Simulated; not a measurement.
# LiMg+ (singlet): one geometry, many settings

Aim: run LiMg+ (singlet) at one geometry under a spread of methods and options, and see what each costs and gives.

Method: the settings change from run to run; program: unnamed code, Gaussian basis.

10 further runs of the same task are left out: 3 for a known fault of the program, 1 that didn't finish, 6 set aside as unsound or not needed.

### Step 1. The system

The geometry is a PBE0/def2-TZVP stationary point (not a proven minimum) of the parent state, kept for this charge and spin.

2 atoms, charge 1, spin multiplicity 1.

Atoms are counted from 1 here; the program's logs count them from 0.

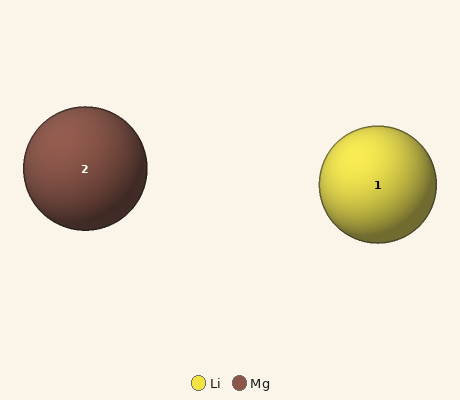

The geometry (lithium yellow, magnesium brown); atoms are numbered from 1 in the order of the file.

As a file:

```xyz
2

Li    0.0000    0.0000    0.0000
Mg    0.0000    0.0000    3.7061
```

### Step 2. CCSD on RHF/STO-3G

Input file in.yaml:

```yaml
crystal:
  periodic: [false, false, false]
  atoms:
    - {symbol: Li, position_ang: [0.000000, 0.000000, 0.000000]}
    - {symbol: Mg, position_ang: [0.000000, 0.000000, 3.706100]}
basis:
  gaussian: {orbitals: STO-3G}
total_charge: 1
magnetization: {spin_polarized: false}
correlation: {method: ccsd, electrons: outside_noble_gas}
output: {forces: true}
```

Run with:

```sh
$ dft run in.yaml --threads 1 --pin off --events-out ev --progress --plain --max-ram 2393MiB
```

Standard output (excerpt; [...] marks lines left out):

```text
Functional definition: HF
  name "HF"
  cite "Fock, Z. Phys. 61, 126 (1930) doi:10.1007/BF01340294"
  parent pbe
[...]
141 factors; integrals over basis functions are off by at most 9.8e-4 eV
[...]
mean field -5559.00799236 eV, -204.2897756885 hartree, gradient 7.6e-7 eV, S^2 0.000000; 0 other end points of the search recorded, 0 dependent functions left out; unrestricted orbitals would lower it
6 core orbitals not correlated: weight in the atoms' cores, before any rotation towards them, 1.000 or more for the frozen orbitals, at most 0.000 for the correlated occupied ones
reference -5559.00799236 eV, -204.2897756885 hartree; 1, 1 occupied and 7, 7 virtual orbitals, 141 factors
second order -0.70116699 eV of doubles, -0.00000000 eV of singles
cycle   1  -0.94615737 eV  change   -2.4e-1 eV  update   8.6e-2
[...]
cycle  11  -1.15339108 eV  change   -3.2e-7 eV  update   2.1e-7
[...]
Total energy: -5560.16138344 eV, -204.3321620288 hartree
Atom 0 at     0.000000     0.000000     0.000000 Å, force    -0.000000    -0.000000     1.666345 eV/Å
Atom 1 at     0.000000     0.000000     3.706100 Å, force     0.000000     0.000000    -1.666345 eV/Å
Dipole moment:     0.000000     0.000000    -0.379545 e Å
```

Wall time 0.12 s (1 thread of Arm Neoverse V2, shared host).

From the report: correlation -1.1534 eV; T1 0.030; largest double amplitude 0.24.

### Step 3. BCCD on RHF/def2-mTZVP

Input file in.yaml:

```yaml
crystal:
  periodic: [false, false, false]
  atoms:
    - {symbol: Li, position_ang: [0.000000, 0.000000, 0.000000]}
    - {symbol: Mg, position_ang: [0.000000, 0.000000, 3.706100]}
basis:
  gaussian: {orbitals: def2-mTZVP}
total_charge: 1
magnetization: {spin_polarized: false}
correlation: {method: bccd, electrons: valence}
scf: {omitted_lower_state_checks: [cluster_reference]}
```

Launched as before.

Standard output (excerpt; [...] marks lines left out):

```text
Functional definition: HF
  name "HF"
  cite "Fock, Z. Phys. 61, 126 (1930) doi:10.1007/BF01340294"
  parent pbe
[...]
248 factors; integrals over basis functions are off by at most 1.1e-4 eV
[...]
mean field -5628.97944970 eV, -206.8611793171 hartree, gradient 2.3e-6 eV, S^2 0.000000; 0 other end points of the search recorded, 0 dependent functions left out
1 core orbitals not correlated: weight in the atoms' cores, before any rotation towards them, 1.000 or more for the frozen orbitals, at most 0.000 for the correlated occupied ones
reference -5628.97944970 eV, -206.8611793171 hartree; 6, 6 occupied and 15, 15 virtual orbitals, 248 factors
second order -2.75472213 eV of doubles, -0.00000000 eV of singles
cycle   1  -2.94867942 eV  change   -1.9e-1 eV  update   5.3e-2
[...]
cycle   8  -3.06475280 eV  change   -7.8e-6 eV  update   9.2e-6
Total energy: -5632.04420250 eV, -206.9738069051 hartree
Checks for a lower state left out: cluster_reference
```

It took 0.18 s on 1 thread of Arm Neoverse V2, shared host.

From the report: correlation -3.0648 eV; largest double amplitude 0.09.

### Step 4. MP2 on RHF/def2-SVP

Input file in.yaml:

```yaml
crystal:
  periodic: [false, false, false]
  atoms:
    - {symbol: Li, position_ang: [0.000000, 0.000000, 0.000000]}
    - {symbol: Mg, position_ang: [0.000000, 0.000000, 3.706100]}
basis:
  gaussian: {orbitals: def2-SVP, point_charges: [{charge: -1.00, position_ang: [4.746, 0.879, -0.863]}]}
total_charge: 1
magnetization: {spin_polarized: false}
correlation: {method: mp2, electrons: outside_noble_gas}
accuracy: high
```

Launched as before.

Standard output:

```text
Functional definition: HF
  name "HF"
  cite "Fock, Z. Phys. 61, 126 (1930) doi:10.1007/BF01340294"
  parent pbe
  exchange = exact_x
  correlation = 0
508 factors; integrals over basis functions are off by at most 3.4e-9 eV
mean field evaluation 1: about -5629.6680 eV, gradient 2.6e0 eV
mean field evaluation 2: about -5629.6681 eV, gradient 2.6e0 eV
mean field evaluation 4: about -5629.7669 eV, gradient 1.6e-1 eV
mean field evaluation 8: about -5629.7672 eV, gradient 1.4e-8 eV
mean field -5629.76722747 eV, -206.8901296164 hartree, gradient 5.3e-9 eV, S^2 0.000000; 0 other end points of the search recorded, 0 dependent functions left out; unrestricted orbitals would lower it
6 core orbitals not correlated: weight in the atoms' cores, before any rotation towards them, 1.000 or more for the frozen orbitals, at most 0.000 for the correlated occupied ones
reference -5629.76722747 eV, -206.8901296164 hartree; 1, 1 occupied and 20, 20 virtual orbitals, 508 factors
second order -0.53625194 eV of doubles, -0.00000000 eV of singles
Total energy: -5630.30347942 eV, -206.9098365118 hartree
```

It took 0.15 s on 1 thread of Arm Neoverse V2, shared host.

### Step 5. BCCD(T) on RHF/x2c-TZVPPall

Input file in.yaml:

```yaml
crystal:
  periodic: [false, false, false]
  atoms:
    - {symbol: Li, position_ang: [0.000000, 0.000000, 0.000000]}
    - {symbol: Mg, position_ang: [0.000000, 0.000000, 3.706100]}
basis:
  gaussian: {orbitals: x2c-TZVPPall}
total_charge: 1
magnetization: {spin_polarized: false}
correlation: {method: bccd_t, electrons: all}
output: {forces: true}
```

The command is unchanged.

Standard output (excerpt; [...] marks lines left out):

```text
Functional definition: HF
  name "HF"
  cite "Fock, Z. Phys. 61, 126 (1930) doi:10.1007/BF01340294"
  parent pbe
[...]
427 factors; integrals over basis functions are off by at most 4.0e-4 eV
[...]
mean field -5637.42483349 eV, -207.1715414471 hartree, gradient 3.2e-6 eV, S^2 0.000000; 0 other end points of the search recorded, 0 dependent functions left out; unrestricted orbitals would lower it
reference -5637.42483349 eV, -207.1715414471 hartree; 7, 7 occupied and 44, 44 virtual orbitals, 427 factors
second order -5.93983065 eV of doubles, -0.00000000 eV of singles
cycle   1  -6.26944125 eV  change   -3.3e-1 eV  update   6.2e-2
[...]
cycle  10  -6.42075406 eV  change    4.5e-7 eV  update   2.9e-6
perturbative correction -0.06150965 eV, -0.0022604378 hartree
[...]
Total energy: -5643.90709720 eV, -207.4097602444 hartree
Relativity: scalar
Atom 0 at     0.000000     0.000000     0.000000 Å, force    -0.000000    -0.000000     0.367203 eV/Å
Atom 1 at     0.000000     0.000000     3.706100 Å, force     0.000000    -0.000000    -0.367203 eV/Å
Dipole moment:    -0.000000     0.000000    -1.962371 e Å
```

It took 2.6 s on 1 thread of Arm Neoverse V2, shared host.

From the report: correlation -6.4823 eV; largest double amplitude 0.09.

### Step 6. CASCI(2,8)/pcseg-2

Input file in.yaml:

```yaml
crystal:
  periodic: [false, false, false]
  atoms:
    - {symbol: Li, position_ang: [0.000000, 0.000000, 0.000000]}
    - {symbol: Mg, position_ang: [0.000000, 0.000000, 3.706100]}
basis:
  gaussian: {orbitals: pcseg-2}
total_charge: 1
correlation: {active_space: {window: {electrons: 2, orbitals: 8}, fixed_orbitals: true, states: [{multiplicity: 1, weights: [1, 0.5, 1]}, {multiplicity: 3, weights: [1]}], root: 0}}
scf: {lower_state_search: off}
```

The command is unchanged.

Standard output (excerpt; [...] marks lines left out):

```text
Functional definition: HF
  name "HF"
  cite "Fock, Z. Phys. 61, 126 (1930) doi:10.1007/BF01340294"
  parent pbe
[...]
537 factors; integrals over basis functions are off by at most 1.5e-7 eV
[...]
mean field -5628.92605699 eV, -206.8592171714 hartree, gradient 8.5e-6 eV, S^2 0.000000; 0 other end points of the search recorded, 0 dependent functions left out
reference -5628.92605699 eV, -206.8592171714 hartree; 7, 7 occupied and 27, 27 virtual orbitals, 537 factors
state -5629.40258878 eV, -206.8767293914 hartree
state -5626.01644314 eV, -206.7522908345 hartree
state -5624.66662110 eV, -206.7026857894 hartree
state -5627.57957277 eV, -206.8097347887 hartree
Total energy: -5629.40258878 eV, -206.8767293914 hartree
Checks for a lower state left out: stability, starts, cluster_reference, orbital_swaps, neighbouring_geometries, increment
```

It took 0.15 s on 1 thread of Arm Neoverse V2, shared host.

From the report: 24 determinants; active occupations (of the averaged states) 1.25, 0.42, 0.29, 0.03, 0.01, 0.01, 0.00, 0.00.

### Step 7. NEVPT2(10,6)/STO-3G

Input file in.yaml:

```yaml
crystal:
  periodic: [false, false, false]
  atoms:
    - {symbol: Li, position_ang: [0.000000, 0.000000, 0.000000]}
    - {symbol: Mg, position_ang: [0.000000, 0.000000, 3.706100]}
basis:
  gaussian: {orbitals: STO-3G}
total_charge: 1
correlation: {method: sc_nevpt2, electrons: all, active_space: {window: {electrons: 10, orbitals: 6}}}
```

Launched as before.

Standard output:

```text
Functional definition: HF
  name "HF"
  cite "Fock, Z. Phys. 61, 126 (1930) doi:10.1007/BF01340294"
  parent pbe
  exchange = exact_x
  correlation = 0
141 factors; integrals over basis functions are off by at most 9.8e-4 eV
mean field evaluation 1: about -5558.5701 eV, gradient 5.1e0 eV
mean field evaluation 2: about -5558.5785 eV, gradient 5.1e0 eV
mean field evaluation 4: about -5559.0051 eV, gradient 5.2e-1 eV
mean field evaluation 8: about -5559.0080 eV, gradient 1.6e-3 eV
mean field -5559.00799236 eV, -204.2897756885 hartree, gradient 7.6e-7 eV, S^2 0.000000; 0 other end points of the search recorded, 0 dependent functions left out; unrestricted orbitals would lower it
reference -5559.00799236 eV, -204.2897756885 hartree; 7, 7 occupied and 7, 7 virtual orbitals, 141 factors
state -5560.04048049 eV, -204.3277189273 hartree
state -5560.04048049 eV, -204.3277189273 hartree; corrected -5560.46260531 eV, -204.3432317284 hartree
WARN: 4 active orbitals are nearly empty or full. The corrections depend on them more than the energy does, and are more stable in an active space without them
Total energy: -5560.46260531 eV, -204.3432317284 hartree
```

Run time: 0.15 s. Hardware: 1 thread of Arm Neoverse V2, shared host.

From the report: 18 determinants; active occupations 2.00, 2.00, 2.00, 2.00, 1.73, 0.27. The report marks this result as in doubt.

### Step 8. NEVPT2(4,8)/def2-mTZVP

Input file in.yaml:

```yaml
crystal:
  periodic: [false, false, false]
  atoms:
    - {symbol: Li, position_ang: [0.000000, 0.000000, 0.000000]}
    - {symbol: Mg, position_ang: [0.000000, 0.000000, 3.706100]}
basis:
  gaussian: {orbitals: def2-mTZVP}
total_charge: 1
correlation: {method: sc_nevpt2, electrons: all, active_space: {window: {electrons: 4, orbitals: 8}}}
output: {forces: true}
```

The command is unchanged.

Standard output (excerpt; [...] marks lines left out):

```text
Functional definition: HF
  name "HF"
  cite "Fock, Z. Phys. 61, 126 (1930) doi:10.1007/BF01340294"
  parent pbe
[...]
248 factors; integrals over basis functions are off by at most 1.1e-4 eV
[...]
mean field -5628.97944970 eV, -206.8611793171 hartree, gradient 2.3e-6 eV, S^2 0.000000; 0 other end points of the search recorded, 0 dependent functions left out
reference -5628.97944970 eV, -206.8611793171 hartree; 7, 7 occupied and 15, 15 virtual orbitals, 248 factors
state -5630.03158551 eV, -206.8998445949 hartree
state -5630.03158551 eV, -206.8998445949 hartree; corrected -5632.04520151 eV, -206.9738436183 hartree
state -5629.82617532 eV, -206.8922959097 hartree
state -5629.82617532 eV, -206.8922959097 hartree; corrected -5631.98670226 eV, -206.9716938105 hartree
state -5630.03158551 eV, -206.8998445949 hartree; corrected -5632.04520151 eV, -206.9738436183 hartree
[...]
WARN: 1 active orbitals are nearly empty or full. The corrections depend on them more than the energy does, and are more stable in an active space without them
[...]
Total energy: -5632.04520151 eV, -206.9738436183 hartree
Atom 0 at     0.000000     0.000000     0.000000 Å, force     0.000000    -0.000000     0.481508 eV/Å
Atom 1 at     0.000000     0.000000     3.706100 Å, force    -0.000000     0.000000    -0.481508 eV/Å
Dipole moment:    -0.000000    -0.000000    -2.091199 e Å
```

It took 1.8 s on 1 thread of Arm Neoverse V2, shared host.

From the report: 298 determinants; active occupations 2.00, 1.91, 0.05, 0.02, 0.02, 0.01, 0.00, 0.00. The report marks this result as in doubt.

### Step 9. HF/def2-SVP

Input file in.yaml:

```yaml
crystal:
  periodic: [false, false, false]
  atoms:
    - {symbol: Li, position_ang: [0.000000, 0.000000, 0.000000]}
    - {symbol: Mg, position_ang: [0.000000, 0.000000, 3.706100]}
basis:
  gaussian: {orbitals: def2-SVP}
total_charge: 1
magnetization: {spin_polarized: true, initial_magnetization: 0}
hamiltonian: {xc: hf}
output: {orbitals: {seedname: orbitals}}
```

The command is unchanged.

Standard output:

```text
Functional definition: HF
  name "HF"
  cite "Fock, Z. Phys. 61, 126 (1930) doi:10.1007/BF01340294"
  parent pbe
  exchange = exact_x
  correlation = 0
273 factors; integrals over basis functions are off by at most 2.6e-4 eV
mean field evaluation 1: about -5626.9116 eV, gradient 1.9e0 eV
mean field evaluation 2: about -5626.9117 eV, gradient 1.9e0 eV
mean field evaluation 4: about -5627.0249 eV, gradient 1.2e-1 eV
mean field evaluation 8: about -5627.0252 eV, gradient 1.7e-5 eV
mean field evaluation 16: about -5627.0504 eV, gradient 9.6e-6 eV
mean field evaluation 32: about -5624.7154 eV, gradient 5.5e0 eV
mean field evaluation 64: about -5627.0252 eV, gradient 4.1e-5 eV
mean field -5627.05037917 eV, -206.7902872829 hartree, gradient 1.4e-5 eV, S^2 0.237407; 2 other end points of the search recorded, 0 dependent functions left out
reference -5627.05037917 eV, -206.7902872829 hartree; 7, 7 occupied and 20, 20 virtual orbitals, 273 factors
Total energy: -5627.05037917 eV, -206.7902872829 hartree
```

It took 0.15 s on 1 thread of Arm Neoverse V2, shared host.

From the report: ⟨S²⟩ of the determinant 0.237 (pure singlet: 0.00).

### Step 10. MRCISD+Q(relaxed)(2,8)/STO-3G

Input file in.yaml:

```yaml
crystal:
  periodic: [false, false, false]
  atoms:
    - {symbol: Li, position_ang: [0.000000, 0.000000, 0.000000]}
    - {symbol: Mg, position_ang: [0.000000, 0.000000, 3.706100]}
basis:
  gaussian: {orbitals: STO-3G}
total_charge: 1
correlation: {method: fic_mrcisd_q_relaxed, electrons: outside_noble_gas, active_space: {window: {electrons: 2, orbitals: 8}, states: [{multiplicity: 1, weights: [1, 0.5, 0.5, 0.5]}]}}
```

Launched as before.

Standard output (excerpt; [...] marks lines left out):

```text
Functional definition: HF
  name "HF"
  cite "Fock, Z. Phys. 61, 126 (1930) doi:10.1007/BF01340294"
  parent pbe
[...]
208 factors; integrals over basis functions are off by at most 7.0e-8 eV
[...]
mean field -5559.00801466 eV, -204.2897765077 hartree, gradient 7.6e-7 eV, S^2 0.000000; 0 other end points of the search recorded, 0 dependent functions left out; unrestricted orbitals would lower it
reference -5559.00801466 eV, -204.2897765077 hartree; 7, 7 occupied and 7, 7 virtual orbitals, 208 factors
state -5560.16104339 eV, -204.3321495320 hartree
state -5557.22042642 eV, -204.2240838515 hartree
state -5556.49113870 eV, -204.1972830224 hartree
state -5556.49113870 eV, -204.1972830224 hartree
contracted CI cycle   1: correlation 0.00000000 eV, 0.0000000000 hartree, residual 0.00e0 eV
state -5560.16104339 eV, -204.3321495320 hartree; corrected -5560.16104339 eV, -204.3321495320 hartree
contracted CI cycle   1: correlation 0.00000000 eV, 0.0000000000 hartree, residual 7.90e-17 eV
contracted CI cycle   2: correlation 0.00000000 eV, 0.0000000000 hartree, residual 7.90e-17 eV
contracted CI cycle   3: correlation 0.00000000 eV, 0.0000000000 hartree, residual 7.90e-17 eV
state -5557.22042642 eV, -204.2240838515 hartree; corrected -5557.22042642 eV, -204.2240838515 hartree
contracted CI cycle   1: correlation 0.00000000 eV, 0.0000000000 hartree, residual 6.67e-31 eV
contracted CI cycle   2: correlation 0.00000000 eV, 0.0000000000 hartree, residual 6.67e-31 eV
contracted CI cycle   3: correlation 0.00000000 eV, 0.0000000000 hartree, residual 6.67e-31 eV
contracted CI cycle   1: correlation 0.00000000 eV, 0.0000000000 hartree, residual 0.00e0 eV
state -5556.49113870 eV, -204.1972830224 hartree; corrected -5556.49113870 eV, -204.1972830224 hartree
state -5556.49113870 eV, -204.1972830224 hartree; corrected -5556.49113870 eV, -204.1972830224 hartree
Total energy: -5558.10495812 eV, -204.2565897920 hartree
```

It took 1 s on 1 thread of Arm Neoverse V2, shared host.

From the report: 24 determinants; active occupations (of the averaged states) 1.24, 0.26, 0.20, 0.20, 0.09, 0.00, 0.00, 0.00.

### Step 11. The runs in one table

 † marks a result that the program doubts.

```
                                                 level         correlated  functions  energy (eV)    time
                                    CCSD on RHF/STO-3G  outside noble gas         14   -5560.1614  0.12 s
                                BCCD on RHF/def2-mTZVP            valence         22   -5632.0442  0.18 s
           MP2 on RHF/def2-SVP (beside a point charge)  outside noble gas         27   -5630.3035  0.15 s
                           BCCD(T) on RHF/x2c-TZVPPall                all         51   -5643.9071   2.6 s
        CASCI(2,8)/pcseg-2 (lowest root of an average)                            34   -5629.4026  0.15 s
                                 NEVPT2(10,6)/STO-3G †                all         14   -5560.4626  0.15 s
                              NEVPT2(4,8)/def2-mTZVP †                all         22   -5632.0452   1.8 s
                                           HF/def2-SVP                            27   -5627.0504  0.15 s
MRCISD+Q(relaxed)(2,8)/STO-3G (mean of several states)  outside noble gas         14   -5558.1050     1 s
```

### Step 12. Outcome

| quantity | value |
| --- | --- |
| runs | 9 |
| quickest | CCSD on RHF/STO-3G, 0.12 s |
| slowest | BCCD(T) on RHF/x2c-TZVPPall, 2.6 s |

In words: Total energies in different bases, with other cores or another treatment of relativity can't be set against each other. BCCD(T) on RHF/x2c-TZVPPall took 22 times as long as CCSD on RHF/STO-3G; the jobs differ in more than the method.
